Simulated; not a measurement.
# C on the O site in CaO: how the atoms around it move

C on the O site in CaO, a crystal with space group Fm3̄m: charge state +1, in a supercell of 54 atoms whose total spin moment was set to 3 μB. The atoms were relaxed with r²SCAN.

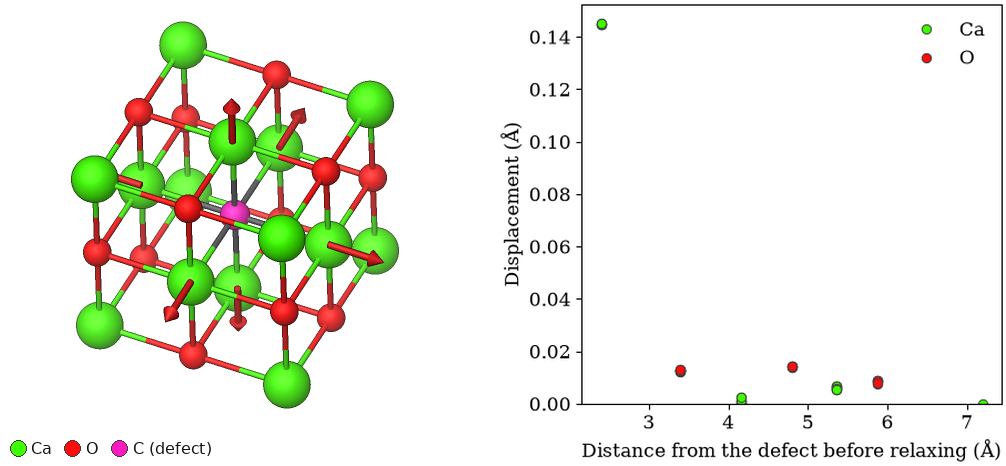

Left: the surroundings of the defect before relaxing, with arrows 10 times as long as the displacements. Right: how far each other atom moves.

The nearest neighbours of the C atom are six Ca. Their distance from it grows from 2.40 to 2.54 Å on average. The largest displacement of another atom is 0.15 Å; beyond 5.1 Å, half the shortest distance between a defect and its periodic image, no atom moves by more than 0.01 Å.

Cost of the run (relaxation of atoms, r2SCAN, spin-polarised, Ca27CO26, 54 atoms, charge +1, k-mesh 1×1×1, cutoff 500 eV): 2.9 min of wall time on 4 threads of Arm Neoverse V1, shared host.
